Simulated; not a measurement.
# Collinear magnetic orders of RbCuF3

Wanted: the moments of RbCuF3 and the energy of each order that was tried.

Method: LDA with U = 6 eV on Cu d; plane-wave spin-polarised DFT, collinear, default PAW files, self-consistent single point.

**1. Set-up**

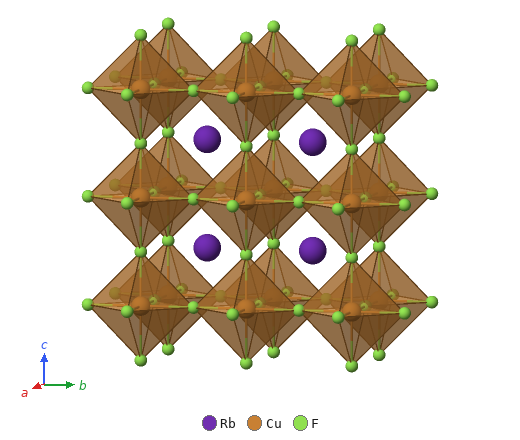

The starting structure, seen slightly off an axis (rubidium purple, copper orange, fluorine green). 1×2×2 cells are drawn. Some periodic images of atoms are drawn too.

**2. Run 1 (ferro +)**

The first start has every moment pointing the same way.

input.yaml reads:

```yaml
crystal:
  lattice:
    - [4.06999474, 0.0, 0.0]
    - [0.0, 4.06999474, 0.0]
    - [0.0, 0.0, 4.06999474]
  atoms:
    - { symbol: Rb, position: [0.5, 0.5, 0.5] }
    - { symbol: Cu, position: [0.0, 0.0, 0.0], spin: 1.0 }
    - { symbol: F, position: [0.5, 0.0, 0.0] }
    - { symbol: F, position: [0.0, 0.0, 0.5] }
    - { symbol: F, position: [0.0, 0.5, 0.0] }
magnetization:
  spin_polarized: true
kpoints:
  mp_grid: { grid: [8, 8, 8] }
hamiltonian:
  xc: lda
  hubbard:
    sites: [{ species: Cu, l: d, u_eff: 6.0 }]
    projectors: ortho-atomic
scf:
  occupations: { method: fermi_dirac, width: 0.05 }
checkpoint:
  write: ground.run
  compress: false
  write_wavefunctions: false
  write_every: 100000
```

On the command line:

```
dft run input.yaml --threads 4 --pin off --max-ram 8192MiB --backend cpu --events-out ev --progress --plain --runs-dir out
```

Numbers of over 12 decimals in the logs are rounded to 6 here.

The program printed:

```text
Engine: dft, aarch64-unknown-linux-gnu
Pseudopotentials: kind: paw
Pseudopotential: Rb, paw, valence charge 9, recommended cutoff 420 eV (normal), Rb.paw
Pseudopotential: Cu, paw, valence charge 19, recommended cutoff 420 eV (normal), Cu.paw
Pseudopotential: F, paw, valence charge 7, recommended cutoff 420 eV (normal), F.paw
Functional definition: SPW92
  exchange = slater_x
  correlation = pw_c
Crystal: 5 atoms, lattice volume = 67.419 Å³
Basis set: ecut = 420 eV, 1357 PW (Γ)
Bands: 30, of which v1, the nominal top of the filled ones, is band 25 counted from 1 (24 counted from 0)
Symmetry: 48 space group operations
Space group: Pm-3m (ITA 221), of the structure as read, at distance tolerance 4.1e-5 Å
Magnetic group: BNS 221.92 (UNI 1594), of the structure as read, at distance tolerance 4.1e-5 Å
k-points: 35 of 512
Non-local potential: Rb, projectors of the file, l = 0: 3, l = 1: 2, l = 2: 2
Non-local potential: Cu, projectors of the file, l = 0: 3, l = 1: 2, l = 2: 3, l = 3: 1
Non-local potential: F, projectors of the file, l = 0: 2, l = 1: 2, l = 2: 1
PAW form: soft (Blöchl's): semilocal exchange-correlation on the pseudo side does not see the compensation charge
PAW frozen core: Rb, regenerated for the run's functional, and the local potential with it (the file was generated under x = pbe(κ = 0.804, μ = 0.219515), c = pbe(β = 0.066725))
PAW frozen core: Cu, regenerated for the run's functional, and the local potential with it (the file was generated under x = pbe(κ = 0.804, μ = 0.219515), c = pbe(β = 0.066725))
PAW frozen core: F, regenerated for the run's functional, and the local potential with it (the file was generated under x = pbe(κ = 0.804, μ = 0.219515), c = pbe(β = 0.066725))
PAW one-centre angular grid: Rb, 110 points (default); XC on 64 Gauss nodes
PAW one-centre angular grid: Cu, 590 points (default); XC on 64 Gauss nodes
PAW one-centre angular grid: F, 110 points (default); XC on 64 Gauss nodes
Initial density: superposition of atomic densities (chi_scale 0.1, normalization cell, long waves kept (reshape's long-wave potential 0.00 eV rms))
Starting moments: Σ|m| = 1 μB on 1 of 5 sites
Initial wavefunctions: pseudopotential atomic-orbital guess
Functional: x = slater, c = lda
SCF iter   1: F=—  HF=-12116.495634 eV  |F-HF|=—  |Δ(HF+E_count)|=         —  Δρ=1.68e-1 (↑9.90e-2 ↓1.68e-1)  dr2=3.27e1  dr2_m=2.06e0  M=0.138 μB ∫|m|=0.147 μB  β_m=0.30  ethr=3.10e-3  ⟨swp⟩=6.2  Hψ=9093  notcnv=0
preconditioner: auto → Kerker (q_TF=auto, 2.587 Å⁻¹)  [metal: Δε(μ)=0.007 eV  Ē_g=16.047 eV  σ=0.050 eV  W_gap=0.04  n_scr=18 (ndim 8)  ℏωp=29.0 eV  f_vac=0.008  D(μ)=4.58/eV (n_scr^D=56)]
spin=Collinear: Kerker preconditioning applied to the charge; magnetization (m = ρ↑ − ρ↓) channel mixes plain (no charge-response kernel on spin).
SCF iter   2: F=—  HF=-12109.517569 eV  |F-HF|=—  |Δ(HF+E_count)|=    6.98e0  Δρ=6.19e-2 (↑3.91e-2 ↓6.19e-2)  dr2=4.59e0  dr2_m=6.77e-1  M=0.267 μB ∫|m|=0.274 μB  β_m=0.30  ethr=3.10e-3  ⟨swp⟩=3.0  Hψ=4949  notcnv=0  defer=70
preconditioner: auto → Resta (q_TF=auto, 2.587 Å⁻¹)  ε∞=4.4  [insulator: Δε(μ)=0.147 eV  Ē_g=15.756 eV  σ=0.050 eV  W_gap=0.62  n_scr=18 (ndim 8)  ℏωp=29.0 eV  f_vac=0.012  D(μ)=0.85/eV (n_scr^D=0)  ε∞_Penn≈4.4]
spin=Collinear: Resta preconditioning applied to the charge; magnetization (m = ρ↑ − ρ↓) channel mixes plain (no charge-response kernel on spin).
SCF iter   3: F=—  HF=-12108.402698 eV  |F-HF|=—  |Δ(HF+E_count)|=    1.11e0  Δρ=2.67e-2 (↑2.67e-2 ↓2.38e-2)  dr2=8.50e-1  dr2_m=2.20e-1  M=0.328 μB ∫|m|=0.335 μB  β_m=0.30  ethr=3.10e-3  ⟨swp⟩=3.3  Hψ=4081  notcnv=0  defer=70
SCF iter   4: F=—  HF=-12108.312670 eV  |F-HF|=—  |Δ(HF+E_count)|=   9.00e-2  Δρ=1.36e-2 (↑1.36e-2 ↓1.18e-2)  dr2=1.27e-1  dr2_m=7.21e-2  M=0.374 μB ∫|m|=0.380 μB  β_m=0.30  ethr=1.74e-3  ⟨swp⟩=3.0  Hψ=4890  notcnv=0  defer=70
SCF iter   5: F=—  HF=-12108.353004 eV  |F-HF|=—  |Δ(HF+E_count)|=   4.03e-2  Δρ=1.27e-2 (↑1.27e-2 ↓6.38e-3)  dr2=1.78e-1  dr2_m=1.07e-2  M=0.448 μB ∫|m|=0.454 μB  β_m=1.00  ethr=2.60e-4  ⟨swp⟩=3.0  Hψ=4533  notcnv=0  defer=70
SCF iter   6: F=—  HF=-12108.356119 eV  |F-HF|=—  |Δ(HF+E_count)|=   3.11e-3  Δρ=5.47e-3 (↑3.88e-3 ↓5.47e-3)  dr2=5.48e-2  dr2_m=1.73e-3  M=0.487 μB ∫|m|=0.498 μB  β_m=1.00  ethr=2.60e-4  ⟨swp⟩=2.0  Hψ=3032  notcnv=0  defer=70
SCF iter   7: F=—  HF=-12108.334785 eV  |F-HF|=—  |Δ(HF+E_count)|=   2.13e-2  Δρ=4.89e-3 (↑3.91e-3 ↓4.89e-3)  dr2=2.42e-2  dr2_m=3.34e-4  M=0.501 μB ∫|m|=0.513 μB  β_m=0.30  ethr=1.12e-4  ⟨swp⟩=2.8  Hψ=3592  notcnv=0  defer=70
SCF iter   8: F=—  HF=-12108.341179 eV  |F-HF|=—  |Δ(HF+E_count)|=   6.39e-3  Δρ=3.89e-3 (↑3.89e-3 ↓2.03e-3)  dr2=2.53e-3  dr2_m=4.23e-3  M=0.552 μB ∫|m|=0.564 μB  β_m=1.00  ethr=4.95e-5  ⟨swp⟩=1.6  Hψ=2630  notcnv=0  defer=70
SCF iter   9: F=—  HF=-12108.350056 eV  |F-HF|=—  |Δ(HF+E_count)|=   8.88e-3  Δρ=3.12e-3 (↑3.12e-3 ↓1.60e-3)  dr2=1.24e-3  dr2_m=3.20e-3  M=0.603 μB ∫|m|=0.616 μB  β_m=1.00  ethr=5.17e-6  ⟨swp⟩=2.0  Hψ=3675  notcnv=0  defer=70
SCF iter  10: F=—  HF=-12108.355543 eV  |F-HF|=—  |Δ(HF+E_count)|=   5.49e-3  Δρ=3.80e-3 (↑3.03e-3 ↓3.80e-3)  dr2=1.30e-3  dr2_m=6.84e-3  M=0.672 μB ∫|m|=0.686 μB  β_m=1.00  ethr=2.53e-6  ⟨swp⟩=2.0  Hψ=3189  notcnv=0  defer=70
[...]
spin-set hold released at iteration 15 (site moments' squared step at or under half its running peak, from the soft ceiling on): the magnetisation degrees of freedom join the quasi-Newton model from the next iteration; the mixer history was flushed
[...]
SCF 1 converged in 22 iterations: F = -12108.425973 eV  dr2 = 2.48e-8
  greatest PAW one-centre occupation: 1.000 electrons in one spin orbital (limit 2), on the Cu atom at site 1 (counted from 0), in its partial waves of l = 0
Symmetry: 16 space group operations
k-points: 75 of 512
Initial density: read from a saved state, or passed on in memory by an earlier SCF of this step, an earlier step, the calling program or the single point that the run made first
Starting moments: Σ|m| = 1 μB on 1 of 5 sites; this step starts from the density that it was given
Initial wavefunctions: those read from a saved state, or passed on in memory by an earlier step or the calling program
[...]
preconditioner: auto → Kerker (q_TF=auto, 2.587 Å⁻¹)  [metal: Δε(μ)=0.063 eV  Ē_g=16.155 eV  σ=0.050 eV  W_gap=0.30  n_scr=18 (ndim 8)  ℏωp=29.0 eV  f_vac=0.037  D(μ)=0.96/eV (n_scr^D=6)]
spin=Collinear: Kerker preconditioning applied to the charge; magnetization (m = ρ↑ − ρ↓) channel mixes plain (no charge-response kernel on spin).
[...]
SCF iter   6: F=-12108.530482 eV  HF=-12108.530482 eV  |F-HF|=8.59e-9  |Δ(HF+E_count)|=   4.45e-8  Δρ=2.88e-6 (↑2.88e-6 ↓2.75e-6)  dr2=9.48e-9  dr2_m=7.52e-10  M=1.000 μB ∫|m|=1.034 μB  ethr=2.04e-10  ⟨swp⟩=1.1  Hψ=11340  notcnv=0
SCF iter   7: F=-12108.530482 eV  HF=-12108.530482 eV  |F-HF|=8.63e-9  |Δ(HF+E_count)|=  7.28e-11  Δρ=2.89e-6 (↑2.89e-6 ↓2.75e-6)  dr2=9.52e-9  dr2_m=7.58e-10  M=1.000 μB ∫|m|=1.034 μB  ethr=1.93e-11  ⟨swp⟩=1.1  Hψ=13422  notcnv=0
SCF 2 converged in 7 iterations: F = -12108.530482 eV  dr2 = 9.52e-9
iter 1 solved again at ethr=1.93e-11 eV; its pass at ethr=3.10e-3 eV (dr2=9.45e-9 eV) is discarded
SCF iter   1: F=—  HF=-12108.530482 eV  |F-HF|=—  |Δ(HF+E_count)|=         —  Δρ=2.88e-6 (↑2.88e-6 ↓2.73e-6)  dr2=9.44e-9  dr2_m=7.55e-10  M=1.000 μB ∫|m|=1.034 μB  β_m=0.30  ethr=1.93e-11  ⟨swp⟩=1.0  Hψ=16993  notcnv=0
preconditioner: auto → Kerker (q_TF=auto, 2.587 Å⁻¹)  [metal: Δε(μ)=0.051 eV  Ē_g=16.344 eV  σ=0.050 eV  W_gap=0.25  n_scr=18 (ndim 8)  ℏωp=29.0 eV  f_vac=0.036  D(μ)=0.22/eV (n_scr^D=0)]
spin=Collinear: Kerker preconditioning applied to the charge; magnetization (m = ρ↑ − ρ↓) channel mixes plain (no charge-response kernel on spin).
SCF iter   2: F=-12108.530482 eV  HF=-12108.530482 eV  |F-HF|=7.93e-10  |Δ(HF+E_count)|=   2.12e-9  Δρ=1.42e-6 (↑1.40e-6 ↓1.42e-6)  dr2=1.43e-9  dr2_m=5.87e-10  M=1.000 μB ∫|m|=1.034 μB  ethr=1.93e-11  ⟨swp⟩=4.1  Hψ=10700  notcnv=0
SCF 3 converged in 2 iterations: F = -12108.530482 eV  dr2 = 1.43e-9
Symmetry: 8 space group operations
k-points: 125 of 512
iter 1 solved again at ethr=2.90e-12 eV; its pass at ethr=2.04e-6 eV (dr2=1.42e-9 eV) is discarded
SCF iter   1: F=—  HF=-12108.530482 eV  |F-HF|=—  |Δ(HF+E_count)|=         —  Δρ=1.42e-6 (↑1.39e-6 ↓1.42e-6)  dr2=1.40e-9  dr2_m=5.87e-10  M=1.000 μB ∫|m|=1.034 μB  ethr=2.90e-12  ⟨swp⟩=1.0  Hψ=36781  notcnv=0
spin=Collinear: Kerker preconditioning applied to the charge; magnetization (m = ρ↑ − ρ↓) channel mixes plain (no charge-response kernel on spin).
SCF iter   2: F=—  HF=-12108.530479 eV  |F-HF|=—  |Δ(HF+E_count)|=   3.80e-6  Δρ=9.66e-5 (↑4.63e-5 ↓9.66e-5)  dr2=4.36e-6  dr2_m=6.21e-7  M=1.000 μB ∫|m|=1.034 μB  ethr=2.04e-6  ⟨swp⟩=1.0  Hψ=30201  notcnv=0
SCF iter   3: F=—  HF=-12108.530473 eV  |F-HF|=—  |Δ(HF+E_count)|=   5.08e-6  Δρ=1.79e-5 (↑1.15e-5 ↓1.79e-5)  dr2=3.00e-7  dr2_m=1.01e-8  M=1.000 μB ∫|m|=1.034 μB  ethr=3.33e-8  ⟨swp⟩=1.0  Hψ=16000  notcnv=0
SCF iter   4: F=-12108.530482 eV  HF=-12108.530482 eV  |F-HF|=5.78e-10  |Δ(HF+E_count)|=   8.87e-6  Δρ=9.14e-7 (↑2.92e-7 ↓9.14e-7)  dr2=7.45e-10  dr2_m=7.62e-11  M=1.000 μB ∫|m|=1.034 μB  ethr=2.04e-10  ⟨swp⟩=1.0  Hψ=16061  notcnv=0
an SCF along what the orbitals of the run's state read of its open shells (or to have them read: on a GPU, or by another smearing), with 40 of the crystal's symmetry operations given up (125 k-points in place of 35), reached no lower state that the run goes on to. This is no proof of a minimum
SCF converged after 2 iterations
Magnetization: 1.0000 μB (25.0000 up, 24.0000 down)
Absolute magnetization: 1.0207 μB (∫|ρ↑−ρ↓|, with the PAW one-centre terms)
Spin contamination: 0.0004 ħ² per cell (⟨S²⟩ above its minimum at these occupations)
Per-site moments (μB) at R_I (Å): [(-0.000737314, 1.187142), (0.801052, 0.839436415125), (0.017952, 0.839436415125), (0.079553, 0.839436415125), (0.079553, 0.839436415125)]
Free energy (F): -12108.530482 eV
Harris-Foulkes:  -12108.530482 eV  (|F-HF|=7.93e-10)
Internal energy: -12108.528624 eV  (E = F + TS)
E sigma→0 (E₀):  -12108.529553 eV
Entropy (-TS):   -0.001858 eV (-0.372 meV/atom)
Fermi energy:    5.457581 eV
--- Per-component energies (eV) ---
  E_band       = -687.696431
  E_kinetic    = 1102.891410
  E_local      = -7906.376179  (includes V_loc(G=0)·N_el)
  E_nonlocal   = 797.298190
  E_hartree    = 3290.694008
  E_xc         = -450.699401
  E_vxc        = -552.930788  (∫ρ·V_xc dr)
  E_hubbard    = 0.651204  (on-site DFT+U / exact-exchange correction)
  E_vhub       = -26.261506  (the Hubbard potential's part of the band-sum identity)
  E_paw        = -4674.680804  (= ΣΔE_a)
  E_vpaw       = -683.710410  (= ΣTr[D̂ρ^β])
  E_aug_tail   = 0.006662  (compensation charges beyond the density's cutoff)
  E_ewald      = -4269.374389
  E_core_change = 1.060674  (= ΣΔE_core)
  E_smearing   = -0.001858  (= −TS)
  E_closure    = 0.000000  (closes the sum)
  Σ components = -12108.530482   (vs F -12108.530482, Δ=0.00e0)
--- Band table (eV; the first three rows and the last of 150) ---
  k-point 0 ↑: bands = [... 21 lower, 3.0335, 3.4381, 3.5797, 3.5797, 9.4022, 13.4625, 13.5073, 15.2438, ... 1 higher]
  k-point 1 ↑: bands = [... 21 lower, 3.0544, 3.4227, 3.4702, 3.5457, 9.7108, 13.6208, 13.7164, 15.3577, ... 1 higher]
  k-point 2 ↑: bands = [... 21 lower, 3.1095, 3.2461, 3.3861, 3.4625, 10.5176, 13.9949, 14.0891, 15.8118, ... 1 higher]
  k-point 74 ↓: bands = [... 21 lower, 3.9229, 3.9229, 5.5635, 7.2667, 13.4135, 13.4135, 13.5395, 15.7946, ... 1 higher]
Occupation matrices written to <dir>
```

It took 67 s on 4 threads of Arm Neoverse V1, shared host; peak memory 1.5 GiB; 4.4 min of CPU time.

The column dr2 measures how far the density is from self-consistency, as an energy; F and HF (Harris–Foulkes) agree once it is small.

Site moment by atom:

```
atom  site moment (μB)
 Rb1            -0.001
 Cu2             0.801
  F3             0.018
  F4             0.080
  F5             0.080
```

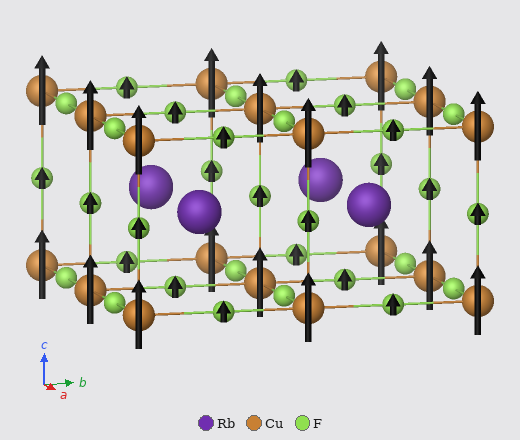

Site moment as arrows, the longest 0.801 μB. Up and down stand for the sign. Arrows give size and sign along the axis of quantisation, drawn up and down the page. Each arrow also spans its atom, so small moments look longer than they are. 2×2×1 cells are drawn. Some periodic images of atoms are drawn too.

The run ends ferromagnetic, with moments up to 0.801 μB.

**3. Order 2, typed as antiferro q=(1/2,1/2,1/2) +−**

Wavevectors q are in fractions of the reciprocal vectors of the first cell as typed.

Opposed moments come next; the k mesh has the same density, so that energies compare.

To compare like with like, the orbital state of the lowest run so far is carried over.

The cell is doubled to 10 atoms to hold this order.

input.yaml reads:

```yaml
crystal:
  lattice:
    - [8.13998948, 0.0, 0.0]
    - [4.06999474, 4.06999474, 0.0]
    - [4.06999474, 0.0, 4.06999474]
  atoms:
    - { symbol: Rb, position: [0.75, 0.5, 0.5] }
    - { symbol: Rb, position: [0.25, 0.5, 0.5] }
    - { symbol: Cu, position: [0.0, 0.0, 0.0], spin: 1.0 }
    - { symbol: Cu, position: [0.5, 0.0, 0.0], spin: -1.0 }
    - { symbol: F, position: [0.25, 0.0, 0.0] }
    - { symbol: F, position: [0.75, 0.0, 0.0] }
    - { symbol: F, position: [0.75, 0.0, 0.5] }
    - { symbol: F, position: [0.25, 0.0, 0.5] }
    - { symbol: F, position: [0.75, 0.5, 0.0] }
    - { symbol: F, position: [0.25, 0.5, 0.0] }
magnetization:
  spin_polarized: true
kpoints:
  mp_grid: { grid: [4, 8, 8] }
hamiltonian:
  xc: lda
  hubbard:
    occupation_matrices:
      a1_more:
        matrix:
          - [0.994, 0.0, 0.0, -0.0006, 0.0]
          - [0.0, 0.9979, 0.0, 0.0, 0.0]
          - [0.0, 0.0, 0.9973, 0.0, 0.0]
          - [-0.0006, 0.0, 0.0, 0.9947, 0.0]
          - [0.0, 0.0, 0.0, 0.0, 0.9979]
      a1_less:
        matrix:
          - [0.4173, 0.0, 0.0, -0.3263, 0.0]
          - [0.0, 0.998, 0.0, 0.0, 0.0]
          - [0.0, 0.0, 0.9979, 0.0, 0.0]
          - [-0.3263, 0.0, 0.0, 0.7941, 0.0]
          - [0.0, 0.0, 0.0, 0.0, 0.998]
    sites:
      - { site: 2, l: d, u_eff: 6.0, starting_ns: [{ spin: up, occupation_matrix: a1_more }, { spin: down, occupation_matrix: a1_less }] }
      - { site: 3, l: d, u_eff: 6.0, starting_ns: [{ spin: up, occupation_matrix: a1_less }, { spin: down, occupation_matrix: a1_more }] }
    projectors: ortho-atomic
scf:
  occupations: { method: fermi_dirac, width: 0.05 }
  lower_state_search: "off"
checkpoint:
  write: ground.run
  compress: false
  write_wavefunctions: false
  write_every: 100000
```

The program printed:

```text
Warning: crystal.symmetry: narrowed to the stabiliser of the occupation matrices — unitary ops 48 → 8, anti-unitary 48 → 8; lowered by the specified shells (site 2, l: d), (site 3, l: d); largest admitted image defect 4.4e-16, smallest excluded 1.6e-5 — at a rounding scale rather than a splitting's, so precision (not physics) most likely lowered the group: (i) a fixed point transcribed at too few decimals — re-emit the block at full precision (to 7 decimals or more, rounded to nearest) from a symmetrised source (a converged report's `n_mat` / `n_mat_spinor`) (of a frozen-density pass: in the run whose state it reads); [rest of the remark cut]
[...]
Crystal: 10 atoms, lattice volume = 134.838 Å³
Basis set: ecut = 420 eV, 2685 PW (Γ)
Bands: 60, of which v1, the nominal top of the filled ones, is band 49 counted from 1 (48 counted from 0)
Symmetry: 8 space group operations
k-points: 63 of 256
[...]
Starting moments: Σ|m| = 2 μB on 2 of 10 sites
[...]
SCF iter   1: F=—  HF=-24230.060247 eV  |F-HF|=—  |Δ(HF+E_count)|=         —  Δρ=1.32e-1 (↑1.32e-1 ↓1.32e-1)  dr2=6.06e1  dr2_m=3.37e0  M=0.000 μB ∫|m|=0.333 μB  β_m=0.30  ethr=3.10e-3  ⟨swp⟩=7.0  Hψ=14912  notcnv=0  defer=28
[...]
SCF iter   6: F=—  HF=-24217.140750 eV  |F-HF|=—  |Δ(HF+E_count)|=   3.19e-2  Δρ=2.81e-3 (↑2.81e-3 ↓2.81e-3)  dr2=2.37e-2  dr2_m=1.85e-3  M=0.000 μB ∫|m|=1.727 μB  β_m=0.30  ethr=2.13e-4  ⟨swp⟩=3.0  Hψ=6195  notcnv=0  defer=274
[...]
spin-set hold released at iteration 6 (site moments contracting): the magnetisation degrees of freedom join the quasi-Newton model from the next iteration; the mixer history was flushed
SCF iter   7: F=—  HF=-24217.152768 eV  |F-HF|=—  |Δ(HF+E_count)|=   1.20e-2  Δρ=1.60e-3 (↑1.60e-3 ↓1.60e-3)  dr2=1.51e-2  dr2_m=2.29e-4  M=0.000 μB ∫|m|=1.738 μB  β_m=0.57  ethr=2.42e-5  ⟨swp⟩=2.0  Hψ=5453  notcnv=0  defer=274
[...]
SCF iter  14: F=-24217.167281 eV  HF=-24217.167281 eV  |F-HF|=4.11e-9  |Δ(HF+E_count)|=   1.05e-7  Δρ=3.60e-6 (↑3.60e-6 ↓3.60e-6)  dr2=2.59e-8  dr2_m=5.61e-9  M=0.000 μB ∫|m|=1.738 μB  ethr=1.02e-10  ⟨swp⟩=1.0  Hψ=9847  notcnv=0
SCF 1 converged in 14 iterations: F = -24217.167281 eV  dr2 = 2.59e-8
[...]
SCF converged after 14 iterations
Magnetization: 0.0000 μB (49.0000 up, 49.0000 down)
Absolute magnetization: 1.7016 μB (∫|ρ↑−ρ↓|, with the PAW one-centre terms)
[...]
Per-site moments (μB) at R_I (Å): [(-2.6340501286105486e-19, 1.187142), (2.6340501286105813e-19, 1.187142), (0.754772, 0.839436415125), (-0.754772, 0.839436415125), (-6.79076069830889e-18, 0.839436415125), (1.9746611370900489e-16, 0.839436415125), (-1.986830189122805e-17, 0.839436415125), (1.986830189122802e-17, 0.839436415125), (-8.466622937434504e-18, 0.839436415125), (8.466622937434442e-18, 0.839436415125)]
Free energy (F): -24217.167281 eV
[...]
Internal energy: -24217.167253 eV  (E = F + TS)
E sigma→0 (E₀):  -24217.167267 eV
Entropy (-TS):   -0.000028 eV (-0.003 meV/atom)
Fermi energy:    5.738495 eV
[...]
--- Specified on-site occupations, and those of the state reported ---
  electrons in the specified blocks: 18.3742 specified, 18.4120 found
  site 2 (l=d) ↓: largest change of an orbital's occupation 0.0173; electrons 4.2053 specified, 4.2343 found; spectral distance 0.0204
  site 3 (l=d) ↑: largest change of an orbital's occupation 0.0173; electrons 4.2053 specified, 4.2343 found; spectral distance 0.0204
[...]
Occupation matrices written to <dir>
```

Wall time 11 s (4 threads); peak memory 1.1 GiB.

Site moment by atom:

```csv
atom,site moment (μB)
Rb1,0.000
Rb2,0.000
Cu3,0.755
Cu4,-0.755
F5,0.000
F6,0.000
F7,0.000
F8,0.000
F9,0.000
F10,0.000
```

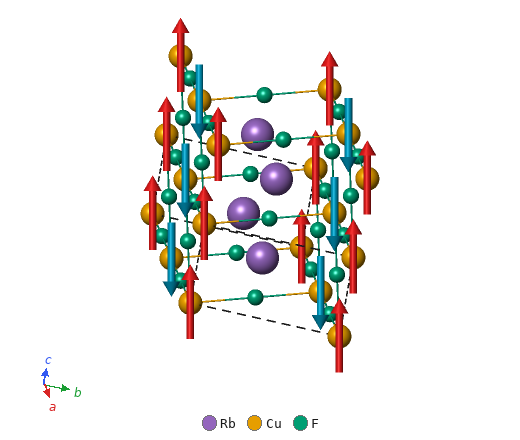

Site moment as arrows, the longest 0.755 μB. Up and down stand for the sign. Arrows give size and sign along the axis of quantisation, drawn up and down the page. The two directions have two colours. 1×1×2 cells are drawn. Some periodic images of atoms are drawn too.

The run ends antiferromagnetic, with moments up to 0.755 μB, 10.6 meV an atom below the first run in free energy.

(Part 1 of 2 ends here.)

[Logs and program files are shortened in this print: banners, set-up blocks, solver, clock and traceback lines can be left out without a mark of their own.]

[Logs are printed without paths, hosts, clocks, repeated set-up lines and the standing remarks that a program may print on its own settings, such as how far it seeks lower states.]

[Hosts, paths, dates, database ids (printed as entryN), source tags and the programs' standing remarks are cut or masked in the printed files.]

[Where a cell is said to come from a database of computed structures, the database is the Materials Project.]
